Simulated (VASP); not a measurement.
# Atomic motion in the optical modes of CeO₂

Cerianite (CeO₂) in the cubic space group Fm3̄m, a = 5.481 Å. The arrows show how the atoms move in one of the vibrations at the zone centre; half a period later all arrows turn round. Modes computed with r²SCAN+U in VASP (8 × 8 × 8 k-points), at the computed lattice constants.

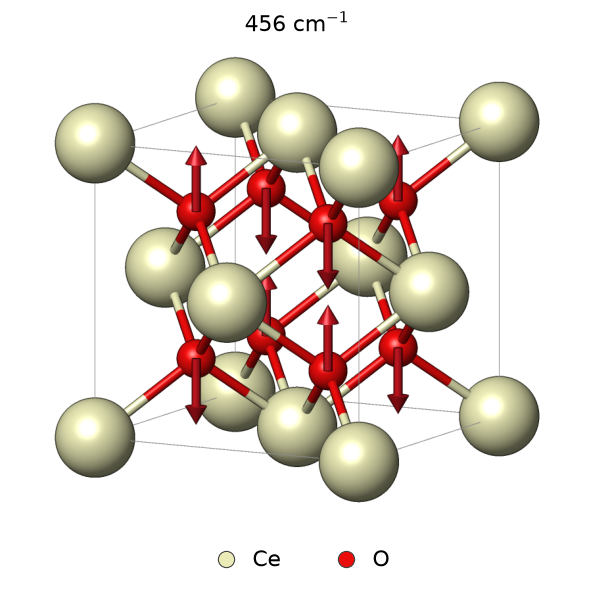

The mode at 456 cm⁻¹ is threefold, so the motion can also point elsewhere; in it only O atoms move.

The run is spin-polarised.

Run time: 22 min on 2 MPI ranks of Intel Xeon Platinum 8488C (Sapphire Rapids), shared host (VASP, finite displacements, r2SCAN+U, spin-polarised, CeO2, 3 atoms, k-mesh 8×8×8, cutoff 520 eV).
